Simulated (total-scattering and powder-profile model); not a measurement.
# G(r) of Li₂MnSiO₄ with X-rays and with neutrons

Li₂MnSiO₄ in the orthorhombic space group Pca2₁; a = 10.616 Å, b = 5.453 Å and c = 13.187 Å (computed by DFT). Both functions were computed from this structure, cut at Q = 24 Å⁻¹.

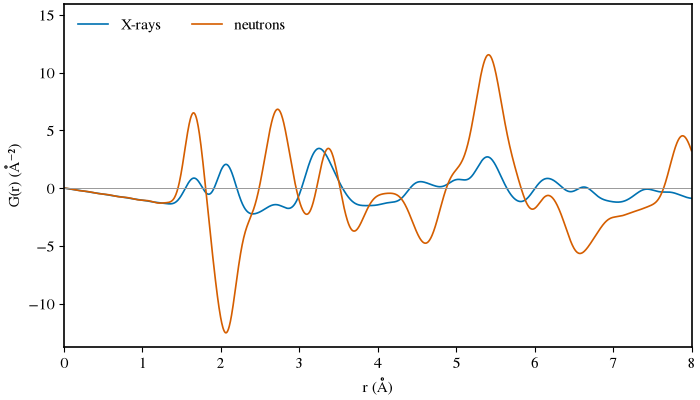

Every pair of atoms contributes at the same distance to both curves, but not with the same weight, since it counts by the product of what both atoms scatter. Mn–Si pairs, nearest at 3.09 Å, have a weight of 3.78 with X-rays and −2.52 with neutrons (1 would be a pair of average scatterers). With a negative weight such pairs lower the curve where they lie. X-rays weigh atoms by their electrons (Mn 25, Si 14, O 8 and Li 3), neutrons by nuclear scattering lengths (Mn −3.7 fm, Si 4.1 fm, O 5.8 fm and Li −1.9 fm). The run says nothing on whether this crystal structure is the stable one.
